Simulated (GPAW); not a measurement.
# O K ELNES/XANES of KBiO3 (Pm-3m) from DFT

What does one-electron theory with a core hole give for the O K edge of KBiO3 (Pm-3m)?

Calculated with GPAW 26.7.0; X-ray absorption from dipole matrix elements to empty bands, plane-wave PAW LDA, without spin-orbit coupling.

### Step 1. The structure

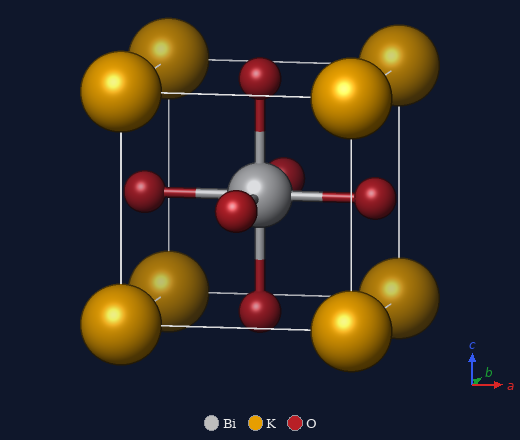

The cell as given, slightly off an axis (bismuth light grey, potassium orange, oxygen red). Some periodic images of atoms are drawn too.

As a file:

```cif
data_structure
_symmetry_space_group_name_H-M 'Pm-3m'
_symmetry_Int_Tables_number 221
_cell_length_a 4.2842
_cell_length_b 4.2842
_cell_length_c 4.2842
_cell_angle_alpha 90.000
_cell_angle_beta 90.000
_cell_angle_gamma 90.000
_cell_volume 78.63
loop_
_atom_site_label
_atom_site_type_symbol
_atom_site_symmetry_multiplicity
_atom_site_Wyckoff_symbol
_atom_site_fract_x
_atom_site_fract_y
_atom_site_fract_z
_atom_site_occupancy
Bi1 Bi 1 b 0.50000 0.50000 0.50000 1
K1 K 1 a 0.00000 0.00000 0.00000 1
O1 O 3 c 0.00000 0.50000 0.50000 1
```

### Step 2. Ground state of the crystal

The ground state comes first: it tells whether the system has a gap, which decides how the excited electron is treated.

scf.py reads:

```python
import numpy as np
from ase import Atoms
from ase.parallel import parprint, paropen
from gpaw import GPAW, PW, FermiDirac, Mixer, MixerDif, setup_paths
from gpaw.test import gen
setup_paths.insert(0, '.')
gen('O', name='nch1s', xcname='LDA', corehole=(1, 0, 0), write_xml=True)
from gpaw.mpi import world
world.barrier()

atoms = Atoms('BiKO3',
    cell=[[4.284204, 0, 0],
     [0, 4.284204, 0],
     [0, 0, 4.284204]],
    scaled_positions=[[0.5, 0.5, 0.5],
     [0, 0, 0],
     [0, 0.5, 0.5],
     [0.5, 0, 0.5],
     [0.5, 0.5, 0]],
    pbc=True)
atoms.calc = calc = GPAW(legacy_gpaw=True, mode=PW(500), xc='LDA', setups={2: 'nch1s'},
    kpts={'size': (6, 6, 6), 'gamma': True}, occupations=FermiDirac(0.05),
    charge=0, mixer=Mixer(0.1, 5, 50), maxiter=150,
    convergence={'density': 0.0001}, txt='scf.txt')
energy = atoms.get_potential_energy() + calc.get_reference_energy()
ef = calc.get_fermi_level()
out = dict(energy=energy, fermi=ef, forces=atoms.get_forces().tolist())
parprint(f'all-electron energy {energy:.4f} eV, Fermi level {ef:.4f} eV')
ev = np.array([[calc.get_eigenvalues(k, s) for k in range(len(calc.get_ibz_k_points()))] for s in range(calc.get_number_of_spins())])
out['homo'], out['lumo'], out['counts'] = ev[ev < ef].max(), ev[ev > ef].min(), sorted(set((ev < ef).sum((0, 2)).tolist()))
out['filled'] = (ev[:, 0] < ef).sum(1).tolist()
import json
with paropen('out.json', 'w') as f:
    json.dump(out, f)
```

Run with:

```bash
$ OMP_NUM_THREADS=1 mpirun -n 2 gpaw python scf.py
```

Numbers of over 12 decimals in the logs are rounded to 6 here.

The program printed:

```text
Input parameters:
  convergence: {density: 0.0001}
  kpts: {gamma: True,
         size: (6, 6, 6)}
  maxiter: 150
  mixer: {backend: pulay,
          beta: 0.1,
          method: separate,
          nmaxold: 5,
          weight: 50}
  mode: {ecut: 500.0,
         name: pw}
  occupations: {fixmagmom: False,
                name: fermi-dirac,
                width: 0.05}
  setups: {2: nch1s}

Initialize ...

[... PAW data sets ...]

Reference energy: -606962.741865  # eV

Spin-paired calculation

[... convergence settings ...]
Symmetries present (total): 16
  [... symmetry matrices ...]

216 k-points: 6 x 6 x 6 Monkhorst-Pack grid + [1/12,1/12,1/12]
40 k-points in the irreducible part of the Brillouin zone
       k-points in crystal coordinates                weights
   0:     0.00000000    0.00000000    0.00000000          1/216
   1:     0.00000000    0.16666667    0.00000000          4/216
   2:     0.00000000    0.16666667    0.16666667          4/216
   3:     0.00000000    0.33333333    0.00000000          4/216
   4:     0.00000000    0.33333333    0.16666667          8/216
   5:     0.00000000    0.33333333    0.33333333          4/216
   6:     0.00000000    0.50000000    0.00000000          2/216
   7:     0.00000000    0.50000000    0.16666667          4/216
   8:     0.00000000    0.50000000    0.33333333          4/216
   9:     0.00000000    0.50000000    0.50000000          1/216
          ...
  39:     0.50000000    0.50000000    0.50000000          1/216

Wave functions: Plane wave expansion
  Cutoff energy: 500.000 eV
  Number of coefficients (min, max): 1980, 2016
  Pulay-stress correction: 0.000000 eV/Ang^3 (de/decut=0.000000)
  Using FFTW library
  Wavefunction extrapolation:
    Improved wavefunction reuse through dual PAW basis

Occupation numbers: Fermi-Dirac:
  width: 0.0500  # eV

Eigensolver
   Davidson(niter=2)

Densities:
  Coarse grid: 24*24*24 grid
  Fine grid: 48*48*48 grid
  Total Charge: 0.000000

Density mixing:
  Method: separate
  Backend: pulay
  Linear mixing parameter: 0.1
  old densities: 5
  Width of damping distribution: 1.1
  Damping of long wavelength oscillations: 50

[... Hamiltonian set-up ...]
Number of atoms: 5
Number of atomic orbitals: 26
Number of bands in calculation: 26
Number of valence electrons: 42
Bands to converge: occupied

... initialized

Initializing position-dependent things.

Density initialized from atomic densities
Creating initial wave functions:
  26 bands from LCAO basis set

Positions:
   0 Bi     2.142102    2.142102    2.142102    ( 0.0000,  0.0000,  0.0000)
   1 K      0.000000    0.000000    0.000000    ( 0.0000,  0.0000,  0.0000)
   2 O      0.000000    2.142102    2.142102    ( 0.0000,  0.0000,  0.0000)
   3 O      2.142102    0.000000    2.142102    ( 0.0000,  0.0000,  0.0000)
   4 O      2.142102    2.142102    0.000000    ( 0.0000,  0.0000,  0.0000)

Unit cell:
           periodic     x           y           z      points  spacing
  1. axis:    yes    4.284204    0.000000    0.000000    24     0.1785
  2. axis:    yes    0.000000    4.284204    0.000000    24     0.1785
  3. axis:    yes    0.000000    0.000000    4.284204    24     0.1785

  Lengths:   4.284204   4.284204   4.284204
  Angles:   90.000000  90.000000  90.000000

Effective grid spacing dv^(1/3) = 0.1785

iter:   1   -32.408990
iter:   2   -30.704045   -1.02  -0.97
iter:   3   -29.188373   -0.85  -1.09
iter:   4   -29.160046   -1.64  -1.46
iter:   5   -29.089102   -2.16  -1.83
iter:   6   -29.083207   -3.74  -2.33
iter:   7   -29.080414c  -3.29  -2.46
iter:   8   -29.080309c  -3.97  -2.82
iter:   9   -29.079833c  -4.41  -2.89
iter:  10   -29.079801c  -5.22  -3.33
iter:  11   -29.079801c  -6.55  -3.77
iter:  12   -29.079796c  -6.89  -3.76
iter:  13   -29.079790c  -6.05  -3.80
iter:  14   -29.079790c  -7.14  -4.09c
iter:  15   -29.079793c  -6.90  -4.33c
iter:  16   -29.079790c  -7.36  -4.28c
iter:  17   -29.079790c  -8.45c -4.59c

Converged after 17 iterations.

Dipole moment: (0.000000, 0.000000, 0.000000) |e|*Ang

Energy contributions relative to reference atoms: (reference = -606962.741865)

Kinetic:        +23.778874
Potential:      -18.506493
External:        +0.000000
XC:             -31.650811
Entropy (-ST):   -0.018491
Local:           -2.692114
SIC:             +0.000000
--------------------------
Free energy:    -29.089036
Extrapolated:   -29.079790

Showing only first 2 kpts
 Kpt  Band  Eigenvalues  Occupancy
  0    19      2.49167    2.00000
  0    20      2.49167    2.00000
  0    21      2.49167    2.00000
  0    22      9.43826    0.00000

  1    19      2.46286    2.00000
  1    20      2.46286    2.00000
  1    21      2.57461    1.99999
  1    22      9.82501    0.00000

Fermi level: 3.21259

No gap
No difference between direct/indirect transitions

Forces in eV/Ang:
  0 Bi    0.00000    0.00000    0.00000
  1 K     0.00000   -0.00000    0.00000
  2 O     0.00000    0.00000    0.00000
  3 O    -0.00000    0.00000    0.00000
  4 O     0.00000    0.00000    0.00000
Scalar-relativistic atomic LDA calculation for O (Oxygen, Z=8)
Core hole in 1s state (1s occupation: 2.0)
300 radial gridpoints.
|------------------------------------------------|
|------------------------------------------------|
[... the atom generator's iteration count ...]

Energy contributions:
-------------------------
Kinetic:      +74.266897
XC:            -7.772280
Potential:   -141.018865
-------------------------
Total:        -74.524248

state      eigenvalue         ekin         rmax
-----------------------------------------------
1s^2.0 :   -18.772897    28.821965        0.130
2s^2.0 :    -0.872866     3.204810        0.874
2p^4.0 :    -0.337925     2.553337        0.813
-----------------------------------------------
(units: Bohr and Hartree)

Generating PAW setup
Kinetic energy of the core from tauc = 57.689706
Cutoffs:
rc(s)=1.300
rc(p)=1.130
rc(d)=1.170
rc(vbar)=1.300
rc(comp)=1.260
rc(nct)=1.300

Kinetic energy of the core states: 57.643930
Charge: 0.0
Core electrons: 2.0
Valence electrons: 6.0
Pseudo-core charge: 0.000776
Shape function alpha=6.299
Pseudo-electron charge 5.666261
state    eigenvalue         norm
--------------------------------
2s(2) :    -0.872866     1.079797
*s    :     0.127134
2p(4) :    -0.337925     0.876472
*p    :     0.662075
*d    :     0.000000
--------------------------------

Diagonalizing with gridspacing h=0.050

state   all-electron     PAW
-------------------------------
2s:      -0.872866    -0.873954
2p:      -0.337925    -0.341740
*d:                    0.050276
*f:                    0.077289
-------------------------------
all-electron energy -606991.8217 eV, Fermi level 3.2126 eV
```

The job ended after 27 s (2 MPI ranks of Arm Neoverse V1, shared host; peak memory 0.22 GiB; 55 s of CPU time).

The mesh shows no gap, so the system is treated as a metal and the core electron is put at the Fermi level (neutral cell).

### Step 3. Spectrum without a core hole, O atom 3

Without a hole the spectrum is the empty density of states of the right symmetry on the absorber, weighted by matrix elements. It needs only the small cell and serves as the baseline. The data set with a hole of occupation 0 only carries the core orbital.

The absorber has 2 Bi at 2.14 Å (linear, site symmetry 4/mmm).

xas.py reads:

```python
import numpy as np
from ase import Atoms
from ase.parallel import parprint, paropen
from gpaw import GPAW, PW, FermiDirac, Mixer, MixerDif, setup_paths
from gpaw.test import gen
setup_paths.insert(0, '.')
gen('O', name='nch1s', xcname='LDA', corehole=(1, 0, 0), write_xml=True)
from gpaw.mpi import world
world.barrier()

atoms = Atoms('BiKO3',
    cell=[[4.284204, 0, 0],
     [0, 4.284204, 0],
     [0, 0, 4.284204]],
    scaled_positions=[[0.5, 0.5, 0.5],
     [0, 0, 0],
     [0, 0.5, 0.5],
     [0.5, 0, 0.5],
     [0.5, 0.5, 0]],
    pbc=True)
atoms.calc = calc = GPAW(legacy_gpaw=True, mode=PW(500), xc='LDA', setups={2: 'nch1s'},
    kpts={'size': (8, 8, 8), 'gamma': True}, occupations=FermiDirac(0.1),
    charge=0, mixer=Mixer(0.1, 5, 50), maxiter=150,
    convergence={'density': 0.0001}, txt='scf.txt')
energy = atoms.get_potential_energy() + calc.get_reference_energy()
ef = calc.get_fermi_level()
out = dict(energy=energy, fermi=ef, forces=atoms.get_forces().tolist())
parprint(f'all-electron energy {energy:.4f} eV, Fermi level {ef:.4f} eV')
ev = np.array([[calc.get_eigenvalues(k, s) for k in range(len(calc.get_ibz_k_points()))] for s in range(calc.get_number_of_spins())])
out['homo'], out['lumo'], out['counts'] = ev[ev < ef].max(), ev[ev > ef].min(), sorted(set((ev < ef).sum((0, 2)).tolist()))
out['filled'] = (ev[:, 0] < ef).sum(1).tolist()

from ase.units import Ha
from gpaw.xas import dipole_matrix_elements
nb = int(calc.get_number_of_electrons() / 2) + 50
top, nb = nb, nb + 8 + nb // 12
nscf = calc.fixed_density(kpts={'size': (5, 5, 5), 'gamma': True}, nbands=nb,
    convergence={'bands': top, 'eigenstates': 1e-5}, maxiter=60, txt='nscf.txt')
cell = atoms.cell.array
ops = [cell.T @ U.T @ np.linalg.inv(cell.T) for U in nscf.wfs.kd.symmetry.op_scc]
E = np.arange(-25, 34, 0.1)
fwhm = np.interp(E, [4, 25], [0.9, 3.5])
Y, X, zero, highest = 0, 0, 1e9, 1e9
for spin in range(nscf.get_number_of_spins()):
    wfs = nscf.wfs
    A = dipole_matrix_elements(wfs.setups[2])
    eps = np.zeros((wfs.kd.nibzkpts, nb))
    d = np.zeros((3, A.shape[1], wfs.kd.nibzkpts, nb), complex)
    for kpt in wfs.kpt_u:
        if kpt.s == spin and 2 in kpt.P_ani:
            eps[kpt.k] = kpt.eps_n * Ha
            d[:, :, kpt.k] = (kpt.weight * wfs.nspins / 2) ** 0.5 * np.inner(A, kpt.P_ani[2])
    world.sum(eps)
    world.sum(d)
    T = np.einsum('amkn,bmkn->abkn', d, d.conj()).real
    T = sum(np.einsum('ai,ijkn,bj->abkn', R, T, R) for R in ops) / len(ops)
    empty = eps > ef
    zero, highest = min(zero, eps[empty].min()), min(highest, eps[:, top - 1].min())
    lines = [(eps, T, empty)] if spin == 0 else lines + [(eps, T, empty)]
for eps, T, empty in lines:
    f = np.einsum('aakn->akn', T).reshape(3, -1)
    x = eps.ravel() - zero
    w = np.interp(x, E, fwhm) / 2.35482
    g = np.exp(-0.5 * ((E[:, None] - x) / w) ** 2) / (w * (2 * np.pi) ** 0.5)
    Y = Y + (f * empty.ravel()) @ g.T
    X = X + (f * ~empty.ravel()) @ g.T
out.update(E=E.round(2).tolist(), xas=Y.tolist(), xes=X.tolist(), zero=zero, valid=highest - zero, nk=len(eps), nb=nb)
for i in range(0, len(E), 10):
    parprint(f'{E[i]:7.2f}', *(f'{v:10.3e}' for v in Y[:, i]))
import json
with paropen('out.json', 'w') as f:
    json.dump(out, f)
```

Run with:

```bash
$ OMP_NUM_THREADS=1 mpirun -n 2 gpaw python xas.py
```

The program printed:

```text
Input parameters:
  convergence: {density: 0.0001}
  kpts: {gamma: True,
         size: (8, 8, 8)}
  maxiter: 150
  mixer: {backend: pulay,
          beta: 0.1,
          method: separate,
          nmaxold: 5,
          weight: 50}
  mode: {ecut: 500.0,
         name: pw}
  occupations: {fixmagmom: False,
                name: fermi-dirac,
                width: 0.1}
  setups: {2: nch1s}

Initialize ...

[...]
*p    :     0.662075
*d    :     0.000000
--------------------------------

Diagonalizing with gridspacing h=0.050

state   all-electron     PAW
-------------------------------
2s:      -0.872866    -0.873954
2p:      -0.337925    -0.341740
*d:                    0.050276
*f:                    0.077289
-------------------------------
all-electron energy -606991.7982 eV, Fermi level 3.2732 eV
[...]
32.00  1.503e-04  6.380e-05  6.380e-05
  33.00  1.331e-04  6.241e-05  6.241e-05
[key lines of the parts left out:]
Converged after 15 iterations.
Dipole moment: (0.000000, 0.000000, 0.000000) |e|*Ang
Free energy:    -29.093134
Fermi level: 3.27316
```

Run time: 66 s. Hardware: 2 MPI ranks; peak memory 0.3 GiB.

The O K spectrum, O atom 3, no core hole (energy from the lowest empty level; intensity scaled to a mean of 1 over the first 20 eV):

| E (eV) | intensity |
| --- | --- |
| -2.0 | 0.00 |
| -0.5 | 0.10 |
| 1.0 | 1.02 |
| 2.5 | 1.24 |
| 4.0 | 0.05 |
| 5.5 | 0.29 |
| 7.0 | 1.59 |
| 8.5 | 2.41 |
| 10.0 | 2.14 |
| 11.5 | 1.33 |
| 13.0 | 0.91 |
| 14.5 | 0.37 |
| 16.0 | 0.35 |
| 17.5 | 0.63 |
| 19.0 | 0.90 |
| 20.5 | 0.85 |
| 22.0 | 0.56 |
| 23.5 | 0.52 |
| 25.0 | 0.60 |
| 26.5 | 0.79 |
| 28.0 | 1.02 |
| 29.5 | 1.16 |
| 31.0 | 1.19 |

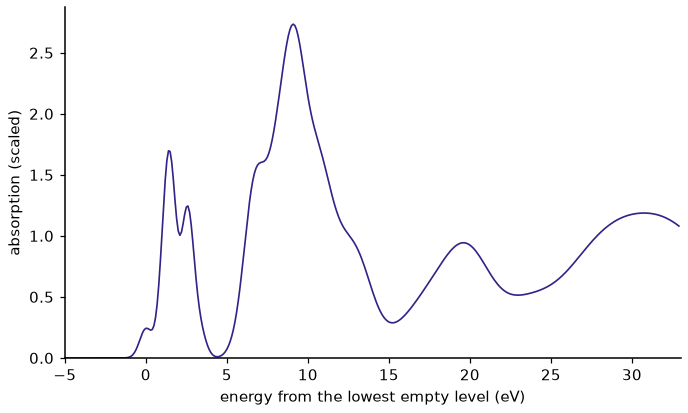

The O K edge, O atom 3, no core hole: main maxima at 1.4, 2.6 and 9.1 eV.

Main maxima below 24 eV (height): 1.4 eV (1.70), 2.6 eV (1.24), 9.1 eV (2.73) and 19.6 eV (0.94). A K edge sees empty p states on the absorber.

The same matrix elements for filled bands give the O K emission of O atom 3 (ground-state approximation; energy from the lowest empty level, largest value 1):

| E (eV) | emission |
| --- | --- |
| -24.0 | 0.00 |
| -22.5 | 0.00 |
| -21.0 | 0.00 |
| -19.5 | 0.00 |
| -18.0 | 0.00 |
| -16.5 | 0.00 |
| -15.0 | 0.00 |
| -13.5 | 0.00 |
| -12.0 | 0.00 |
| -10.5 | 0.01 |
| -9.0 | 0.02 |
| -7.5 | 0.01 |
| -6.0 | 0.01 |
| -4.5 | 0.09 |
| -3.0 | 0.12 |
| -1.5 | 0.72 |
| 0.0 | 0.30 |
| 1.5 | 0.00 |
| 3.0 | 0.00 |

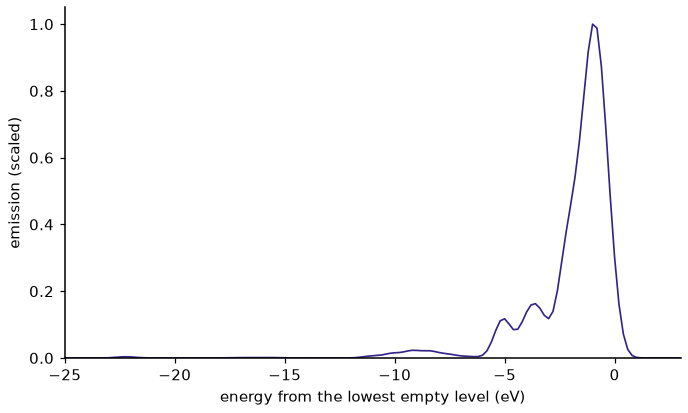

X-ray emission from the filled bands.

Emission maxima: -1.0 eV (1.00).

### Step 4. Supercell without a hole, the energy reference

The photon energy needs a difference of total energies, so the cell and mesh of the coming hole run are first run without a hole.

scf.py: that of step 2 with these lines changed.

```diff
@@ -10,14 +10,19 @@
 
-atoms = Atoms('BiKO3',
-    cell=[[4.284204, 0, 0],
-     [0, 4.284204, 0],
-     [0, 0, 4.284204]],
-    scaled_positions=[[0.5, 0.5, 0.5],
+atoms = Atoms('Bi2K2O6',
+    cell=[[4.284204, 0, 4.284204],
+     [0, 4.284204, 4.284204],
+     [-4.284204, 0, 4.284204]],
+    scaled_positions=[[0.25, 0.5, 0.75],
+     [0.75, 0.5, 0.25],
      [0, 0, 0],
+     [0.5, 0, 0.5],
+     [0, 0.5, 0],
+     [0.5, 0.5, 0.5],
+     [0.5, 0, 0],
+     [0, 0, 0.5],
      [0, 0.5, 0.5],
-     [0.5, 0, 0.5],
      [0.5, 0.5, 0]],
     pbc=True)
-atoms.calc = calc = GPAW(legacy_gpaw=True, mode=PW(500), xc='LDA', setups={2: 'nch1s'},
-    kpts={'size': (6, 6, 6), 'gamma': True}, occupations=FermiDirac(0.05),
+atoms.calc = calc = GPAW(legacy_gpaw=True, mode=PW(500), xc='LDA', setups={4: 'nch1s'},
+    kpts={'size': (4, 4, 4), 'gamma': True}, occupations=FermiDirac(0.1),
     charge=0, mixer=Mixer(0.1, 5, 50), maxiter=150,
```

Run with:

```bash
$ OMP_NUM_THREADS=1 mpirun -n 2 gpaw python scf.py
```

The program printed:

```text
Input parameters:
  convergence: {density: 0.0001}
  kpts: {gamma: True,
         size: (4, 4, 4)}
  maxiter: 150
  mixer: {backend: pulay,
          beta: 0.1,
          method: separate,
          nmaxold: 5,
          weight: 50}
  mode: {ecut: 500.0,
         name: pw}
  occupations: {fixmagmom: False,
                name: fermi-dirac,
                width: 0.1}
  setups: {4: nch1s}

Initialize ...

[...]
2s(2) :    -0.872866     1.079797
*s    :     0.127134
2p(4) :    -0.337925     0.876472
*p    :     0.662075
*d    :     0.000000
--------------------------------

Diagonalizing with gridspacing h=0.050

state   all-electron     PAW
-------------------------------
2s:      -0.872866    -0.873954
2p:      -0.337925    -0.341740
*d:                    0.050276
*f:                    0.077289
-------------------------------
all-electron energy -1213983.6371 eV, Fermi level 3.2980 eV
[key lines of the parts left out:]
Converged after 15 iterations.
Dipole moment: (0.000000, 0.000000, 0.000000) |e|*Ang
Free energy:    -58.213527
Fermi level: 3.29800
```

Elapsed: 43 s, on 2 MPI ranks; peak memory 0.29 GiB; 86 s of CPU time.

Reference energy: -1213983.637 eV with the cores included.

(Continued in part 2 of 3.)

[Banner, clock and machine lines of the logs are left out without a mark of their own.]

[Logs are printed without paths, hosts, clocks, repeated set-up lines and the standing remarks that a program may print on its own settings, such as how far it seeks lower states.]

[Hosts, paths, dates, database ids (printed as entryN), source tags and the programs' standing remarks are cut or masked in the printed files.]

[Lists of maxima count a maximum above −3 eV only where it reaches 4 % of the highest in the window and stands out from its surroundings by 2 % of it (1.5 % where it reaches 55 %); shoulders and weaker maxima are passed over, and of the rest the first, up to two pre-edge ones and the few strongest are named.]
